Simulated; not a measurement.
# H2O on SiC (110), part 2 of 3

This session takes SiC and sets out to prepare the clean (110) slab, then find where and how strongly H2O adsorbs.

DFT PBE+D3(BJ), scalar-relativistic, plane waves, PAW. Earlier steps stand in the parts before.

### Step 4. H2O at the top (C) site

The COD entry's cell or inner coordinates are ideal or old and differ from later refinements, so a difference from it is no clean test against experiment.

input.yaml reads:

```yaml
crystal:
  lattice:
    - [6.1499993395, 0.0, 0.0]
    - [0.0, 8.6974124746, 0.0]
    - [0.0, 0.0, 25.5299993395]
  atoms:
    - { symbol: Si, position: [0.25, 0.75, 0.3329416459] }
    - { symbol: Si, position: [0.25, 0.25, 0.3329416459] }
    - { symbol: Si, position: [0.75, 0.75, 0.3329416459] }
    - { symbol: Si, position: [0.75, 0.25, 0.3329416459] }
    - { symbol: C, position: [0.5, 0.125, 0.3329416459] }
    - { symbol: C, position: [0.5, 0.625, 0.3329416459] }
    - { symbol: C, position: [0.0, 0.125, 0.3329416459] }
    - { symbol: C, position: [0.0, 0.625, 0.3329416459] }
    - { symbol: Si, position: [0.5, 0.5, 0.3931649077] }
    - { symbol: Si, position: [0.5, 0.0, 0.3931649077] }
    - { symbol: Si, position: [0.0, 0.5, 0.3931649077] }
    - { symbol: Si, position: [0.0, 0.0, 0.3931649077] }
    - { symbol: C, position: [0.75, 0.875, 0.3931649077] }
    - { symbol: C, position: [0.75, 0.375, 0.3931649077] }
    - { symbol: C, position: [0.25, 0.875, 0.3931649077] }
    - { symbol: C, position: [0.25, 0.375, 0.3931649077] }
    - { symbol: Si, position: [0.75, 0.2458525241, 0.4528166282] }
    - { symbol: Si, position: [0.75, 0.7458525241, 0.4528166282] }
    - { symbol: Si, position: [0.25, 0.2458525241, 0.4528166282] }
    - { symbol: Si, position: [0.25, 0.7458525241, 0.4528166282] }
    - { symbol: C, position: [0.0, 0.6217618013, 0.4540635438] }
    - { symbol: C, position: [0.0, 0.1217618013, 0.4540635438] }
    - { symbol: C, position: [0.5, 0.6217618013, 0.4540635438] }
    - { symbol: C, position: [0.5, 0.1217618013, 0.4540635438] }
    - { symbol: Si, position: [0.0, -0.0017758182, 0.5160084643] }
    - { symbol: Si, position: [0.0, 0.4982241818, 0.5160084643] }
    - { symbol: Si, position: [0.5, -0.0017758182, 0.5160084643] }
    - { symbol: Si, position: [0.5, 0.4982241818, 0.5160084643] }
    - { symbol: C, position: [0.25, 0.3754588508, 0.5141421067] }
    - { symbol: C, position: [0.25, 0.8754588508, 0.5141421067] }
    - { symbol: C, position: [0.75, 0.3754588508, 0.5141421067] }
    - { symbol: C, position: [0.75, 0.8754588508, 0.5141421067] }
    - { symbol: Si, position: [0.25, 0.7227760706, 0.564617772] }
    - { symbol: Si, position: [0.25, 0.2227760706, 0.564617772] }
    - { symbol: Si, position: [0.75, 0.7227760706, 0.564617772] }
    - { symbol: Si, position: [0.75, 0.2227760706, 0.564617772] }
    - { symbol: C, position: [0.5, 0.1246293856, 0.5748447326] }
    - { symbol: C, position: [0.5, 0.6246293856, 0.5748447326] }
    - { symbol: C, position: [0.0, 0.1246293856, 0.5748447326] }
    - { symbol: C, position: [0.0, 0.6246293856, 0.5748447326] }
    - { symbol: O, position: [0.5, 0.1246293856, 0.6406496696] }
    - { symbol: H, position: [0.3988814446, 0.0525172113, 0.6555341197] }
    - { symbol: H, position: [0.6380403389, 0.0966101203, 0.6555341197] }
basis:
  ecutwfc: 420
kpoints:
  mp_grid: { grid: [5, 3, 1] }
hamiltonian:
  xc: pbe
  dispersion: d3bj
scf:
  occupations: { method: gaussian, width: 0.05 }
output:
  forces: true
  eigenvalues: true
  write_density: true
  write_potential: true
  elf: true
  volumetric_format: npy
relax:
  adjacent_minimum: "off"
  f_tol: 0.03
  max_steps: 70
  constraints: [{ sites: [0, 1, 2, 3, 4, 5, 6, 7, 8, 9, 10, 11, 12, 13, 14, 15] }]
efield:
  axis: 3
  dipole_correction: true
  ramp_width: 0.04
```

Launch:

```sh
dft run input.yaml --threads 4 --pin off --max-ram 12288MiB --backend cpu --events-out ev --progress --plain --runs-dir out
```

The log of the run:

```text
Warning: RAYON_NUM_THREADS=4 ignored (pool sized by the plan → 4); use --threads N
Engine: dft, x86_64-unknown-linux-gnu
Pseudopotentials: kind: paw
Pseudopotential: Si, paw, valence charge 4, recommended cutoff 420 eV (normal), Si.paw
Pseudopotential: C, paw, valence charge 4, recommended cutoff 420 eV (normal), C.paw
Pseudopotential: O, paw, valence charge 6, recommended cutoff 420 eV (normal), O.paw
Pseudopotential: H, paw, valence charge 1, recommended cutoff 420 eV (normal), H.paw
Functional definition: PBE
  parameter kappa = 0.804
  parameter beta = 0.06672455060314922
  exchange = pbe_x(kappa = kappa, mu = beta*pi^2/3)
  correlation = pbe_c(beta = beta)
Crystal: 43 atoms, lattice volume = 1365.576 Å³
Basis set: ecut = 420 eV, 26713 PW (Γ), exchange–correlation on 90×120×360 points (8 copies of the dense FFT grid, shifted against one another)
Bands: 127, of which v1, the nominal top of the filled ones, is band 84 counted from 1 (83 counted from 0)
Symmetry: 1 space group operations
Space group: P1 (ITA 1), of the structure as read, at distance tolerance 1.1e-4 Å
k-points: 8 of 15 (time reversal used)
Non-local potential: Si, projectors of the file, l = 0: 2, l = 1: 2, l = 2: 2
Non-local potential: C, projectors of the file, l = 0: 2, l = 1: 2, l = 2: 1
Non-local potential: O, projectors of the file, l = 0: 2, l = 1: 2, l = 2: 1
Non-local potential: H, projectors of the file, l = 0: 2, l = 1: 1
PAW form: soft (Blöchl's): semilocal exchange-correlation on the pseudo side does not see the compensation charge
PAW one-centre angular grid: Si, 110 points (default); XC on 64 Gauss nodes
PAW one-centre angular grid: C, 110 points (default); XC on 64 Gauss nodes
PAW one-centre angular grid: O, 110 points (default); XC on 64 Gauss nodes
PAW one-centre angular grid: H, 110 points (default); XC on 64 Gauss nodes
Initial density: superposition of atomic densities (neutral atoms: chi_scale 0, normalization atom), corrected by the library's trained network
Initial wavefunctions: pseudopotential atomic-orbital guess
Functional: x = pbe(κ = 0.804, μ = 0.2195149727645171), c = pbe(β = 0.06672455060314922)
SCF iter   1: F=—  HF=-18327.128459 eV  |F-HF|=—  |Δ(HF+E_count)|=         —  Δρ=5.01e-3  dr2=1.27e0  ethr=1.77e-3  p=0.457 e·Å  D=6.05e-2 V/Å  ΔV_dip=-1.55 eV  dr2_dipole=3.01e-1  V_vac-E_F(+/−)=3.51/5.05 eV  ⟨swp⟩=8.4  Hψ=6148  notcnv=0  defer=199
efield: sawtooth ramp at fractional position 0.9742 (placed from the atoms, in the widest stretch of the axis that holds none; the zero of the levels goes with the place), width 0.0400; the density the first Hamiltonian is built on has a dipole p = 0.457 e·Å; the dipole correction subtracts the counter field D = 6.05e-2 V/Å, which shifts the + side's vacuum level by -1.55 eV against the − side's; the planar-averaged density in the ramp window peaks in size at 7.5e-6 e/Å³
preconditioner: auto → Resta (q_TF=auto, 1.924 Å⁻¹)  ε∞=2.5  [insulator: Δε(μ)=0.201 eV  Ē_g=10.652 eV  σ=0.050 eV  W_gap=0.99  n_scr=164 (ndim 8)  ℏωp=12.9 eV  f_vac=0.596  D(μ)=0.10/eV (n_scr^D=0)  ε∞_Penn≈2.5  vacuum switching on, ρ_ref=8.2e-3 e/Å³]
SCF iter   2: F=—  HF=-18328.024290 eV  |F-HF|=—  |Δ(HF+E_count)|=   8.96e-1  Δρ=1.13e-2  dr2=2.85e1  ethr=7.58e-4  p=0.027 e·Å  D=3.61e-3 V/Å  ΔV_dip=-0.09 eV  dr2_dipole=1.21e1  V_vac-E_F(+/−)=4.21/4.30 eV  ⟨swp⟩=3.1  Hψ=1517  notcnv=0  defer=295  recentre
preconditioner: auto → LDOS  [metal: Δε(μ)=0.020 eV  Ē_g=10.680 eV  σ=0.050 eV  W_gap=0.22  n_scr=164 (ndim 8)  ℏωp=12.9 eV  f_vac=0.595  D(μ)=12.14/eV (n_scr^D=46)  β→1.0]
SCF iter   3: F=—  HF=-18327.072407 eV  |F-HF|=—  |Δ(HF+E_count)|=   9.52e-1  Δρ=4.12e-3  dr2=9.30e-1  ethr=7.58e-4  p=0.454 e·Å  D=6.01e-2 V/Å  ΔV_dip=-1.54 eV  dr2_dipole=2.40e-1  V_vac-E_F(+/−)=3.49/5.03 eV  ⟨swp⟩=3.0  Hψ=1298  notcnv=0  defer=280
[... 76 lines left out ...]
  atom  25  Si     0.00288122    -0.00094259    -0.00234291
  atom  26  Si    -0.00094189    -0.00216685    -0.00152523
  atom  27  Si     0.00072357    -0.00118376    -0.00172081
  atom  28  Si     0.00087886    -0.00010812     0.00011857
  atom  29  C     -0.00424418     0.00222126    -0.00071928
  atom  30  C      0.00046056    -0.00067337    -0.00230358
  atom  31  C      0.00091242     0.00105674    -0.00116064
  atom  32  C     -0.00228136    -0.00348225     0.00120051
  atom  33  Si    -0.00270107     0.00635574    -0.00053071
  atom  34  Si    -0.00279809     0.00043990    -0.00132299
  atom  35  Si    -0.00331456     0.00766977    -0.00585126
  atom  36  Si     0.00196271     0.00356889     0.01343436
  atom  37  C      0.00363355     0.00082453     0.00596590
  atom  38  C      0.00386134    -0.00472611     0.00132588
  atom  39  C     -0.00273386     0.00495175     0.00202138
  atom  40  C      0.00035113     0.00242382     0.00808186
  atom  41  O     -0.00230426    -0.00357811    -0.02757299
  atom  42  H     -0.00122481    -0.00032952     0.01139231
  atom  43  H     -0.00057762    -0.01018924     0.00267722
  max |Σ_I F_I| component: 1.26e-4 eV/Å
--- Band table (eV; the first three rows and the last of 8) ---
[... 4 lines left out ...]
--- Relaxed structure (59 steps of the walk, 55 accepted, 0 SCFs on fresh bases) ---
  F+E_penalty+E_count = -18332.35251876 eV   max|allowed force component| = 2.757e-2 eV/Å
  atoms:
    - { symbol: Si, position: [0.25, 0.75, 0.3329416459] }
    - { symbol: Si, position: [0.25, 0.25, 0.3329416459] }
    - { symbol: Si, position: [0.75, 0.75, 0.3329416459] }
    - { symbol: Si, position: [0.75, 0.25, 0.3329416459] }
    - { symbol: C, position: [0.5, 0.125, 0.3329416459] }
    - { symbol: C, position: [0.5, 0.625, 0.3329416459] }
    - { symbol: C, position: [0.0, 0.125, 0.3329416459] }
    - { symbol: C, position: [0.0, 0.625, 0.3329416459] }
    - { symbol: Si, position: [0.5, 0.5, 0.3931649077] }
    - { symbol: Si, position: [0.5, 0.0, 0.3931649077] }
    - { symbol: Si, position: [0.0, 0.5, 0.3931649077] }
    - { symbol: Si, position: [0.0, 0.0, 0.3931649077] }
    - { symbol: C, position: [0.75, 0.875, 0.3931649077] }
    - { symbol: C, position: [0.75, 0.375, 0.3931649077] }
    - { symbol: C, position: [0.25, 0.875, 0.3931649077] }
    - { symbol: C, position: [0.25, 0.375, 0.3931649077] }
    - { symbol: Si, position: [0.7495760204701543, 0.24830757344806353, 0.4541690068650219] }
    - { symbol: Si, position: [0.7487680057838245, 0.7447550734144827, 0.4521445544689054] }
    - { symbol: Si, position: [0.24990701739145305, 0.2467716226441428, 0.453323682751848] }
    - { symbol: Si, position: [0.2516837564068198, 0.7450562918239743, 0.4521580270121009] }
    - { symbol: C, position: [0.0005753170910800418, 0.6222981528721137, 0.4543548232666066] }
    - { symbol: C, position: [-0.0007503217305011083, 0.12369733187252795, 0.45363468007383634] }
    - { symbol: C, position: [0.4999076457523025, 0.6200615845045613, 0.45452185172553977] }
    - { symbol: C, position: [0.5002320362260835, 0.12329352622247398, 0.4537568603120076] }
    - { symbol: Si, position: [-0.00034151185391071245, 0.00020179287442698414, 0.5149949480494443] }
    - { symbol: Si, position: [-0.001822081764173027, 0.495117729550477, 0.5139699374347292] }
    - { symbol: Si, position: [0.5013976199554385, 0.0002642476660415586, 0.5152055213817871] }
    - { symbol: Si, position: [0.5013899345096772, 0.49694797246178574, 0.5171087145953711] }
    - { symbol: C, position: [0.24971936138794998, 0.37473056410788047, 0.5163618578931575] }
    - { symbol: C, position: [0.24901641383099501, 0.8763253731994273, 0.5119298728425352] }
    - { symbol: C, position: [0.7502570597580906, 0.3735914455578773, 0.5160383608851371] }
    - { symbol: C, position: [0.7513220267242846, 0.8755378564707051, 0.5121512020965227] }
    - { symbol: Si, position: [0.2571591740706895, 0.7343440731274548, 0.5639488702543587] }
    - { symbol: Si, position: [0.2516634816968408, 0.2135573562142912, 0.5658934834831593] }
    - { symbol: Si, position: [0.7402410166997734, 0.7337015427789028, 0.5643140470723923] }
    - { symbol: Si, position: [0.7532259051635047, 0.23585549342955667, 0.5754861797323143] }
    - { symbol: C, position: [0.505086154792936, 0.11974638659579591, 0.5739861927278342] }
    - { symbol: C, position: [0.49792907689396854, 0.6297538874429953, 0.5758033689965687] }
    - { symbol: C, position: [-0.0005163271221431913, 0.11814928272448585, 0.5738283497117359] }
    - { symbol: C, position: [-0.0008493762810890903, 0.6343431424743046, 0.5753396029997211] }
    - { symbol: O, position: [0.7651037719788467, 0.3513950394329054, 0.6281851686491152] }
    - { symbol: H, position: [0.7820119746613169, 0.29245659747614305, 0.6601610648569594] }
    - { symbol: H, position: [0.9939590409145985, 0.557593319793781, 0.6095021682237952] }
```

It took 61 min on 4 threads of an x86-64 CPU, shared host; peak memory 4 GiB.

The steps of the relaxation:

| step | energy from step 1 (eV/cell) | largest force component (eV/Å) |
| --- | --- | --- |
| 1 | 0.0000 | 2.7529 |
| 2 | -0.6688 | 2.9311 |
| 3 | -1.3407 | 2.2460 |
| 4 | -1.7380 | 1.4484 |
| 5 | -1.9733 | 1.9405 |
| 6 | -2.1918 | 0.7927 |
| 7 | -2.3238 | 1.0453 |
| 8 | -2.4071 | 0.5916 |
| 9 | -2.4523 | 1.0102 |
| 10 | -2.5013 | 0.7111 |
| 11 | -2.5371 | 0.9037 |
| 12 | -2.5727 | 0.3423 |
| 13 | -2.5936 | 0.6247 |
| 14 | -2.5456 | 1.6625 |
| 15 | -2.6052 | 0.3850 |
| 16 | -2.6154 | 0.1199 |
| 17 | -2.6245 | 0.2790 |
| 18 | -2.6332 | 0.5832 |
| 19 | -2.6567 | 0.2830 |
| 20 | -2.6841 | 0.2502 |
| 21 | -2.7292 | 0.2294 |
| 22 | -2.7932 | 0.2495 |
| 23 | -2.8803 | 0.3016 |
| 24 | -2.9843 | 0.3564 |
| 25 | -3.0853 | 0.4760 |
| 26 | -3.1902 | 0.2724 |
| 27 | -3.2600 | 0.2318 |
| 28 | -3.3041 | 0.2877 |
| 29 | -3.3337 | 0.3858 |
| 30 | -3.3510 | 0.2906 |
| 31 | -3.3358 | 0.9588 |
| 32 | -3.3587 | 0.1628 |
| 33 | -3.3638 | 0.0950 |
| 34 | -3.3700 | 0.3167 |
| 35 | -3.3733 | 0.8239 |
| 36 | -3.4110 | 0.5357 |
| 37 | -3.4539 | 0.6439 |
| 38 | -3.5237 | 0.8715 |
| 39 | -3.6183 | 0.6673 |
| 40 | -3.7156 | 0.5657 |
| 41 | -3.8309 | 0.3804 |
| 42 | -3.9385 | 0.2837 |
| 43 | -4.0295 | 0.3850 |
| 44 | -4.1240 | 0.5386 |
| 45 | -4.2744 | 0.9101 |
| 46 | -4.6257 | 1.3565 |
| 47 | -4.8956 | 1.4481 |
| 48 | -4.8381 | 5.1373 |
| 49 | -5.0892 | 0.9705 |
| 50 | -5.1952 | 0.6011 |
| 51 | -5.2931 | 0.3883 |
| 52 | -5.3480 | 0.2046 |
| 53 | -5.0110 | 1.8354 |
| 54 | -5.3603 | 0.0900 |
| 55 | -5.3621 | 0.2278 |
| 56 | -5.3648 | 0.1065 |
| 57 | -5.3658 | 0.0719 |
| 58 | -5.3662 | 0.0276 |
| 59 | -5.3662 | 0.0276 |

Step 1 is the start. Steps 14, 31, 48, 53 were tried and not accepted.

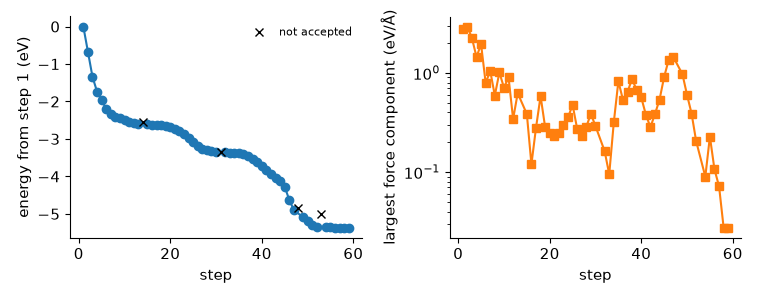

Energy and largest force along the relaxation.

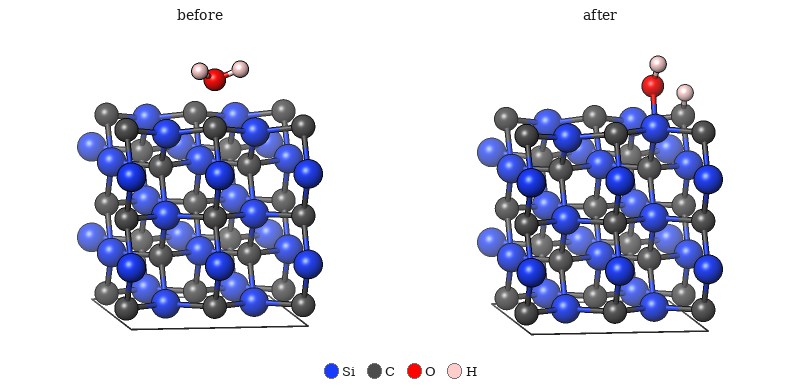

Before and after, at one scale.

This gives work function 4.38 eV (top face), 4.95 eV (bottom face); dipole along +c 0.168 e·Å per cell.

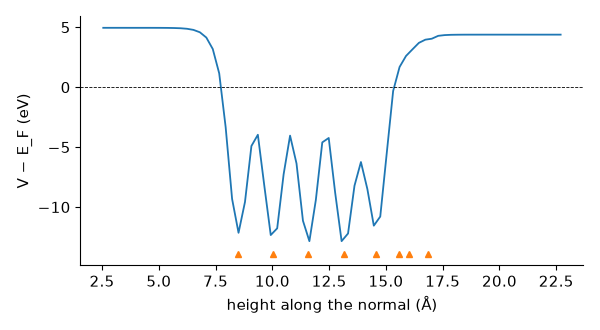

Plane-averaged electrostatic potential energy of an electron across the slab, counted from the Fermi level; triangles mark the atomic planes. The flat parts are the vacuum levels.

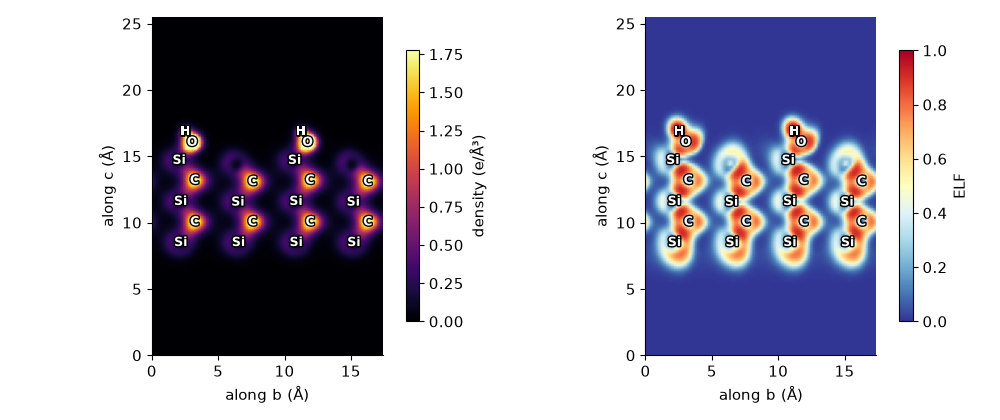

Density (left) and ELF (right) in a lattice plane of the grid's cell (edges 8.70 and 25.53 Å, at 0.765 of the third edge), which holds Si and C and O and H. Only atoms in the plane are labelled; the density scale stops at 1.77 e/Å³. Both are smooth fields of the valence electrons: close to the nuclei they are not physical.

Outside the cores ELF peaks at 1.00 at H; 0.93 on the C–Si line, 0.9 Å from C; 0.93 on the Si–C line, 0.9 Å from Si.

(Part 2 of 3 ends here.)
